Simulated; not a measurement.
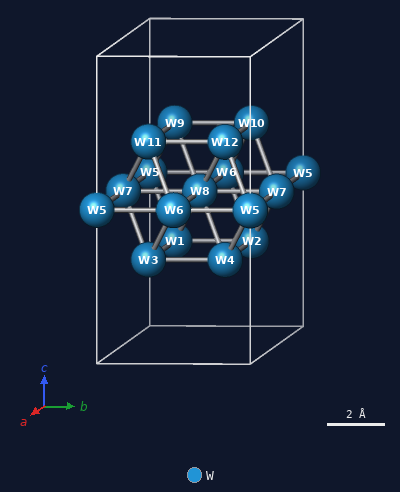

*The structure (ball-and-stick view of the cell of the calculation, with the vacuum cut short, seen slightly off an axis; atoms are numbered from 1 in the order of the input).*

**Single-point calculation, with input and output: W**

System: W (slab, 12 atoms in the cell).
Method: DFT PBE+D3(BJ), scalar-relativistic, plane waves, PAW, PAW set soft_1, no spin polarisation.

The structure derives from an entry of the Crystallography Open Database. Figures and captions count atoms from 1; the log counts them from 0 in places.

## The input
```yaml
crystal:
  lattice:
    - [5.4724694858, 0.0, 0.0]
    - [-1.8241564953, 5.159493711, 0.0]
    - [0.0, 0.0, 23.4132206217]
  atoms:
    - { symbol: W, position: [0.25, 0.25, 0.170843647] }
    - { symbol: W, position: [0.25, 0.75, 0.170843647] }
    - { symbol: W, position: [0.75, 0.25, 0.170843647] }
    - { symbol: W, position: [0.75, 0.75, 0.170843647] }
    - { symbol: W, position: [0.0, 0.0, 0.2640140555] }
    - { symbol: W, position: [0.0, 0.5, 0.2640140555] }
    - { symbol: W, position: [0.5, 0.0, 0.2640140555] }
    - { symbol: W, position: [0.5, 0.5, 0.2640140555] }
    - { symbol: W, position: [0.25, 0.25, 0.357200778] }
    - { symbol: W, position: [0.25, 0.75, 0.357200778] }
    - { symbol: W, position: [0.75, 0.25, 0.357200778] }
    - { symbol: W, position: [0.75, 0.75, 0.357200778] }
basis:
  ecutwfc: 420
kpoints:
  mp_grid: { grid: [5, 5, 1] }
hamiltonian:
  xc: pbe
  pseudopotentials: { kind: paw, paw: { folder: soft_1 } }
  dispersion: d3bj
scf:
  occupations: { method: gaussian, width: 0.1 }
output:
  forces: true
  eigenvalues: true
efield:
  axis: 3
  dipole_correction: true
  ramp_width: 0.04
```

Run as:
```bash
dft run input.yaml --threads 4 --pin off --max-ram 12288MiB --backend cpu --events-out ev --progress --plain --runs-dir out
```

## The program's output
```
Engine: dft, x86_64-unknown-linux-gnu
Pseudopotentials: kind: paw
Pseudopotential: W, paw, valence charge 14, recommended cutoff 420 eV (normal), [file]
Functional definition: PBE
  parameter kappa = 0.804
  parameter beta = 0.06672455060314922
  exchange = pbe_x(kappa = kappa, mu = beta*pi^2/3)
  correlation = pbe_c(beta = beta)
Crystal: 12 atoms, lattice volume = 661.076 Å³
Basis set: ecut = 420 eV, 12931 PW (Γ), exchange–correlation on 80×80×320 points (8 copies of the dense FFT grid, shifted against one another)
Bands: 101, of which v1, the nominal top of the filled ones, is band 84 counted from 1 (83 counted from 0)
Symmetry: 16 space group operations
Space group: Cmm2 (ITA 35), of the structure as read, at distance tolerance 8.7e-5 Å
k-points: 9 of 25
Non-local potential: W, projectors of the file, l = 0: 3, l = 1: 2, l = 2: 2, l = 3: 1
PAW form: soft (Blöchl's): semilocal exchange-correlation on the pseudo side does not see the compensation charge
PAW one-centre angular grid: W, 590 points (default); XC on 64 Gauss nodes
Initial density: superposition of atomic densities (neutral atoms: chi_scale 0, normalization atom)
Initial wavefunctions: pseudopotential atomic-orbital guess
Functional: x = pbe(κ = 0.804, μ = 0.2195149727645171), c = pbe(β = 0.06672455060314922)
SCF iter   1: F=—  HF=-124630.167979 eV  |F-HF|=—  |Δ(HF+E_count)|=         —  Δρ=3.76e-2  dr2=3.36e1  ethr=3.10e-3  p=-0.000 e·Å  D=-1.01e-7 V/Å  ΔV_dip=0.00 eV  dr2_dipole=5.76e-6  V_vac-E_F(+/−)=7.03/7.03 eV  ⟨swp⟩=10.2  Hψ=4713  notcnv=0
efield: sawtooth ramp at fractional position 0.7440 (placed from the atoms, in the widest stretch of the axis that holds none; the zero of the levels goes with the place), width 0.0400; the density the first Hamiltonian is built on has a dipole p = -0.000 e·Å; the dipole correction subtracts the counter field D = -1.01e-7 V/Å, which shifts the + side's vacuum level by +0.00 eV against the − side's; the planar-averaged density in the ramp window peaks in size at 1.6e-7 e/Å³
preconditioner: auto → LDOS  [metal: Δε(μ)=0.014 eV  Ē_g=4.803 eV  σ=0.100 eV  W_gap=0.08  n_scr=108 (ndim 8)  ℏωp=12.3 eV  f_vac=0.623  D(μ)=12.51/eV (n_scr^D=74)  β→1.0]
SCF iter   2: F=—  HF=-124625.496284 eV  |F-HF|=—  |Δ(HF+E_count)|=    4.67e0  Δρ=2.14e-2  dr2=6.53e0  ethr=3.10e-3  p=-0.001 e·Å  D=-1.80e-4 V/Å  ΔV_dip=0.00 eV  dr2_dipole=1.56e-4  V_vac-E_F(+/−)=5.01/5.01 eV  ⟨swp⟩=3.9  Hψ=2206  notcnv=0  defer=74
SCF iter   3: F=—  HF=-124624.593144 eV  |F-HF|=—  |Δ(HF+E_count)|=   9.03e-1  Δρ=5.61e-3  dr2=7.54e-1  ethr=3.10e-3  p=0.001 e·Å  D=1.59e-4 V/Å  ΔV_dip=-0.00 eV  dr2_dipole=2.38e-5  V_vac-E_F(+/−)=5.37/5.38 eV  ⟨swp⟩=3.1  Hψ=1822  notcnv=0  defer=60
SCF iter   4: F=—  HF=-124624.488995 eV  |F-HF|=—  |Δ(HF+E_count)|=   1.04e-1  Δρ=1.55e-3  dr2=2.70e-2  ethr=4.49e-4  p=-0.001 e·Å  D=-1.53e-4 V/Å  ΔV_dip=0.00 eV  dr2_dipole=6.57e-5  V_vac-E_F(+/−)=5.05/5.05 eV  ⟨swp⟩=3.3  Hψ=1722  notcnv=0  defer=60
SCF iter   5: F=—  HF=-124624.487857 eV  |F-HF|=—  |Δ(HF+E_count)|=   1.14e-3  Δρ=4.83e-4  dr2=2.50e-3  ethr=1.61e-5  p=0.000 e·Å  D=1.03e-4 V/Å  ΔV_dip=-0.00 eV  dr2_dipole=1.20e-8  V_vac-E_F(+/−)=4.91/4.92 eV  ⟨swp⟩=2.9  Hψ=1388  notcnv=0  defer=60
SCF iter   6: F=—  HF=-124624.488669 eV  |F-HF|=—  |Δ(HF+E_count)|=   8.12e-4  Δρ=1.48e-4  dr2=4.01e-4  ethr=1.49e-6  p=-0.000 e·Å  D=-1.34e-4 V/Å  ΔV_dip=0.00 eV  dr2_dipole=9.34e-7  V_vac-E_F(+/−)=4.86/4.86 eV  ⟨swp⟩=3.6  Hψ=1666  notcnv=0  defer=60
SCF iter   7: F=—  HF=-124624.488640 eV  |F-HF|=—  |Δ(HF+E_count)|=   2.88e-5  Δρ=5.94e-5  dr2=4.15e-5  ethr=2.39e-7  p=0.000 e·Å  D=1.25e-5 V/Å  ΔV_dip=-0.00 eV  dr2_dipole=3.35e-7  V_vac-E_F(+/−)=4.85/4.85 eV  ⟨swp⟩=2.2  Hψ=1311  notcnv=0  defer=60
SCF iter   8: F=—  HF=-124624.488781 eV  |F-HF|=—  |Δ(HF+E_count)|=   1.42e-4  Δρ=1.96e-5  dr2=2.16e-6  ethr=2.47e-8  p=-0.000 e·Å  D=-2.92e-5 V/Å  ΔV_dip=0.00 eV  dr2_dipole=1.31e-10  V_vac-E_F(+/−)=4.85/4.85 eV  ⟨swp⟩=3.6  Hψ=1833  notcnv=0  defer=60
SCF iter   9: F=-124624.488787 eV  HF=-124624.488787 eV  |F-HF|=6.66e-7  |Δ(HF+E_count)|=   5.10e-6  Δρ=4.39e-6  dr2=6.46e-8  ethr=5.95e-11  p=-0.000 e·Å  D=-2.17e-5 V/Å  ΔV_dip=0.00 eV  dr2_dipole=3.26e-11  V_vac-E_F(+/−)=4.85/4.85 eV  ⟨swp⟩=15.2  Hψ=5557  notcnv=0
SCF 1 converged in 9 iterations: F = -124624.488787 eV  dr2 = 6.46e-8
  greatest PAW one-centre occupation: 0.999 electrons in one spin orbital (limit 2), on the W atom at site 7 (counted from 0), in its partial waves of l = 0
```

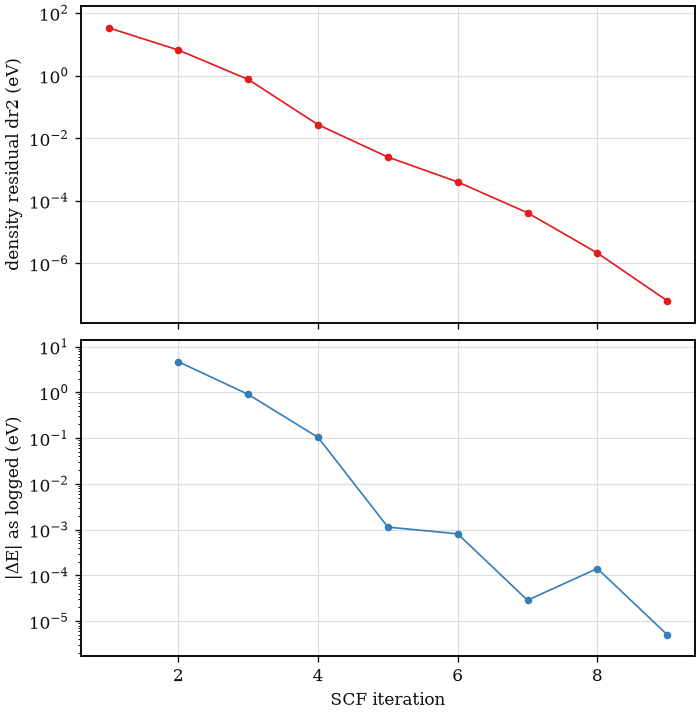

*Convergence of the self-consistent field: density residual dr2 and size of the energy change against the SCF iteration.*

The residual falls at every step.

```
SCF converged after 9 iterations
Free energy (F): -124624.488787 eV
Harris-Foulkes:  -124624.488787 eV  (|F-HF|=6.66e-7)
Internal energy: -124624.419916 eV  (E = F + TS)
E sigma→0 (E₀):  -124624.454351 eV
Entropy (-TS):   -0.068872 eV (-5.739 meV/atom)
Fermi energy:    3.048356 eV
Dipole field:    D = -0.000026 V/Å  (p = -0.000095 e·Å, saw-weighted, corrected)
Work function:   Φ+ = 4.8507 eV   Φ− = 4.8501 eV
Levels:          The Fermi level and band energies are counted from a zero that moves with the ramp; work functions are not
--- Per-component energies (eV) ---
  E_band       = -4217.049338
  E_kinetic    = 5044.300831
  E_local      = -194102.526202  (includes V_loc(G=0)·N_el)
  E_nonlocal   = -299.783495
  E_hartree    = 94924.073973
  E_xc         = -3198.242765
  E_vxc        = -2757.000239  (∫ρ·V_xc dr)
  E_paw        = -102934.148083  (= ΣΔE_a)
  E_vpaw       = -1950.140854  (= ΣTr[D̂ρ^β])
  E_aug_tail   = 0.001778  (compensation charges beyond the density's cutoff)
  E_efield     = 0.000000  (sawtooth field / dipole correction)
  E_vefield    = -0.000000  (∫n·V_field dr)
  E_ewald      = 75947.193257
  E_disp       = -5.289209  (pairwise vdW)
  E_smearing   = -0.068872  (= −TS)
  E_closure    = -0.000000  (closes the sum)
  Σ components = -124624.488787   (vs F -124624.488787, Δ=0.00e0)
--- Forces (eV/Å), atoms counted from 1 ---
  atom   1  W      0.00000000     0.00000000     0.00778935
  atom   2  W      0.00000000    -0.00000000     0.00778935
  atom   3  W      0.00000000     0.00000000     0.00778935
  atom   4  W      0.00000000     0.00000000     0.00778935
  atom   5  W      0.00000000    -0.00000000     0.00316292
  atom   6  W      0.00000000    -0.00000000     0.00316292
  atom   7  W      0.00000000     0.00000000     0.00316292
  atom   8  W     -0.00000000    -0.00000000     0.00316292
  atom   9  W      0.00000000    -0.00000000    -0.01095144
  atom  10  W      0.00000000     0.00000000    -0.01095144
  atom  11  W     -0.00000000    -0.00000000    -0.01095144
  atom  12  W     -0.00000000    -0.00000000    -0.01095144
  max |Σ_I F_I| component: 3.28e-6 eV/Å
--- Band table (eV; the first three rows and the last of 9) ---
  k-point 0: bands = ["-71.0412", "-70.9551", "-70.9551", "-70.9130", "-70.8258", "-70.8093", "-70.7578", "-70.7578", "-70.7575", "-70.7575", "-70.7073", "-70.6978", "-35.9304", "-35.9304", "-35.9034", "-35.7679", "-35.6703", "-35.6703", "-35.4734", "-35.4671", "-35.4281", "-35.4281", "-35.4165", "-35.4091", "-35.2273", "-35.1095", "-35.1095", "-35.0758", "-35.0758", "-35.0355", "-35.0323", "-34.9839", "-34.9646", "-34.9646", "-34.9313", "-34.7197", "-34.7172", "-34.7144", "-34.7144", "-34.6816", "-34.5798", "-34.5030", "-34.5030", "-34.4953", "-34.4449", "-34.4449", "-34.3703", "-34.3701", "-5.7438", "-3.5734", "-3.0358", "-2.7444", "-2.7444", "-2.7017", "-2.4041", "-2.4041", "-2.1558", "-2.1051", "-1.2111", "-1.2062", "-1.2062", "-0.2670", "-0.2519", "-0.2519", "-0.0329", "-0.0329", "0.0417", "0.2432", "0.3588", "0.3588", "0.9357", "1.5407", "1.5510", "1.5510", "1.7094", "1.9360", "2.3802", "2.5346", "3.0247", "3.0891", "3.0891", "3.4339", "3.7755", "3.7994", "4.5071", "4.5071", "4.5921", "4.5921", "4.5970", "4.8725", "5.1591", "5.1659", "5.3356", "5.3356", "5.3513", "5.3513", "5.4076", "5.4287", "5.5808", "5.6754", "5.6754"]
  k-point 1: bands = ["-71.0331", "-70.9635", "-70.9511", "-70.9171", "-70.8193", "-70.8043", "-70.7642", "-70.7625", "-70.7529", "-70.7519", "-70.7121", "-70.7035", "-35.9020", "-35.8519", "-35.8513", "-35.7399", "-35.6451", "-35.6283", "-35.4897", "-35.4584", "-35.4167", "-35.3934", "-35.3572", "-35.3431", "-35.2721", "-35.1638", "-35.1395", "-35.1074", "-35.0665", "-35.0366", "-35.0323", "-34.9782", "-34.9370", "-34.9123", "-34.8843", "-34.7812", "-34.7658", "-34.7625", "-34.7278", "-34.6873", "-34.5797", "-34.5768", "-34.5557", "-34.5123", "-34.4955", "-34.4460", "-34.4139", "-34.4102", "-5.3968", "-3.2398", "-2.8422", "-2.6766", "-2.4214", "-2.4184", "-2.2915", "-2.1559", "-1.9897", "-1.8667", "-1.2377", "-0.8935", "-0.7926", "-0.2003", "-0.1271", "-0.0976", "0.0475", "0.0548", "0.0745", "0.1177", "0.4661", "0.5814", "0.9641", "1.1543", "1.2192", "1.2348", "1.6461", "1.9822", "2.2253", "2.5039", "2.6213", "2.6289", "2.7954", "3.1929", "3.3125", "3.3727", "3.3846", "3.8475", "3.9337", "4.4838", "4.7286", "4.7332", "4.8153", "4.8377", "5.0001", "5.1792", "5.2110", "5.2980", "5.4287", "5.4981", "5.5278", "5.6604", "5.7855"]
  k-point 2: bands = ["-71.0119", "-70.9853", "-70.9407", "-70.9277", "-70.8023", "-70.7912", "-70.7813", "-70.7752", "-70.7403", "-70.7370", "-70.7248", "-70.7184", "-35.8313", "-35.7830", "-35.6677", "-35.6482", "-35.6006", "-35.5801", "-35.5049", "-35.4938", "-35.4190", "-35.4188", "-35.2824", "-35.2538", "-35.1964", "-35.1902", "-35.1278", "-35.1232", "-35.0335", "-34.9994", "-34.9978", "-34.9903", "-34.9430", "-34.9208", "-34.8707", "-34.8678", "-34.8594", "-34.7642", "-34.7549", "-34.7447", "-34.7251", "-34.6968", "-34.6482", "-34.6477", "-34.4766", "-34.4521", "-34.4504", "-34.4499", "-4.4871", "-3.4312", "-2.5019", "-2.1396", "-1.8223", "-1.6941", "-1.6766", "-1.6539", "-1.6363", "-1.3666", "-1.2933", "-0.5870", "-0.1688", "-0.1422", "-0.0976", "-0.0446", "0.0004", "0.0047", "0.1220", "0.3490", "0.7073", "0.7091", "0.9235", "1.1163", "1.1629", "1.1913", "1.4398", "1.6204", "1.8096", "1.8211", "1.8742", "2.0981", "2.1253", "2.2237", "2.8048", "2.9960", "3.0793", "3.4257", "3.4399", "3.7127", "3.8248", "4.0757", "4.4486", "4.4840", "4.6808", "4.7632", "4.7705", "5.0804", "5.1237", "5.1318", "5.2197", "5.2971", "5.3641"]
  k-point 8: bands = ["-70.9970", "-70.9574", "-70.9554", "-70.9554", "-70.7850", "-70.7711", "-70.7578", "-70.7578", "-70.7574", "-70.7574", "-70.7484", "-70.7366", "-35.6872", "-35.6872", "-35.6547", "-35.5522", "-35.5230", "-35.5128", "-35.5128", "-35.3048", "-35.2646", "-35.2646", "-35.2458", "-35.1556", "-35.1155", "-35.1155", "-35.1090", "-35.1090", "-35.1057", "-35.0978", "-35.0578", "-35.0478", "-34.9253", "-34.9253", "-34.8823", "-34.8240", "-34.8240", "-34.8095", "-34.8095", "-34.8037", "-34.7846", "-34.7590", "-34.7415", "-34.6849", "-34.6667", "-34.6667", "-34.6645", "-34.6499", "-4.0507", "-2.8156", "-2.0057", "-1.9508", "-1.9508", "-1.5909", "-1.4334", "-1.4235", "-1.2127", "-1.2127", "-0.3447", "-0.3447", "-0.2641", "0.0771", "0.0771", "0.1798", "0.1798", "0.2633", "0.8250", "0.8766", "1.0203", "1.2128", "1.2128", "1.4232", "1.4232", "1.4751", "1.5451", "1.7728", "1.7728", "2.0136", "2.0610", "2.2130", "2.2568", "2.2568", "2.5189", "2.8770", "2.8770", "2.9120", "2.9633", "3.0882", "3.3773", "3.4634", "3.6195", "3.9127", "3.9988", "4.2462", "4.2462", "4.3690", "4.4778", "4.5951", "4.8561", "4.8561", "4.9494"]
```

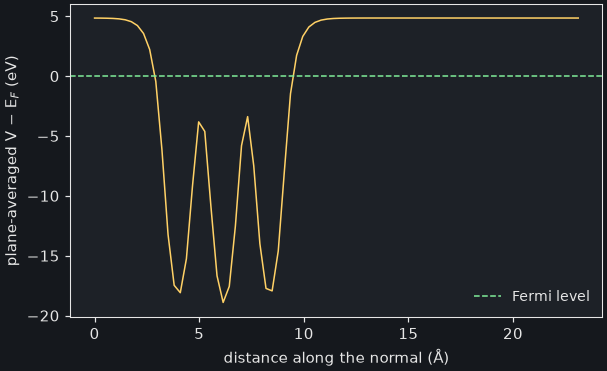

*Plane average of the electrostatic potential energy of an electron across the cell, from the Fermi level.*

The vacuum level lies 4.85 eV above the Fermi level.

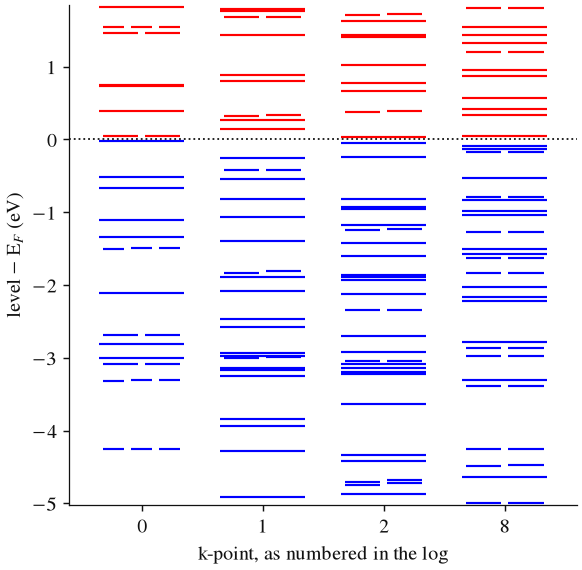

*Kohn–Sham levels near the Fermi level (dotted) at the few k-points that the log prints; levels within 0.02 eV of each other stand side by side.*

The system is metallic on the full mesh.

## Results in brief

```csv
quantity,value
outcome,converged
electrons treated,168
free energy,−124624.4888 eV
"work function, top face",4.85 eV
"work function, bottom face",4.85 eV
Fermi energy,3.048 eV
gap on the k-point mesh,none (metallic)
work function (upper face),4.85 eV
largest force (length of the vector),0.011 eV/Å
hardware,"4 threads of Intel Xeon (Granite Rapids), 32 GiB of memory available, shared host"
wall time,7.6 s (CPU time 29 s)
peak memory,1.6 GiB
```

## Remarks

Spin–orbit coupling is left out, which matters for W.
